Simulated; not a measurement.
# How the atoms sit in HCl

HCl in the tetragonal space group I4/mmm, with a = 5.328 Å and c = 3.067 Å. This is the relaxed structure, by PBEsol.

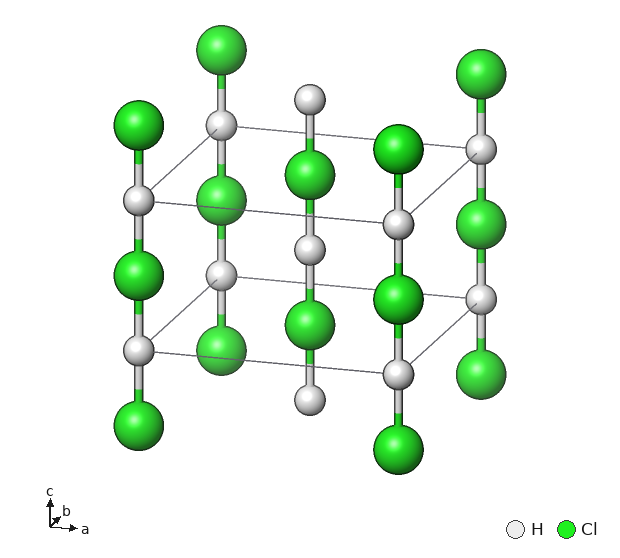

The frame is the conventional cell. Atoms beyond the cell are drawn where they complete the neighbours of those inside.

Each H has two Cl neighbours, 1.53 Å away, in a straight line. Each Cl has two H neighbours, 1.53 Å away, in a straight line. The bonds drawn link the atoms into chains.

The conventional cell holds 2 formula units in 87.1 Å³, which makes a density of 1.39 g/cm³.

Measured cost: 3.5 s on 4 threads of Arm Neoverse V2, shared host (cell relaxation, PBEsol, HCl, 2 atoms, k-mesh 8×8×8, cutoff 420 eV).
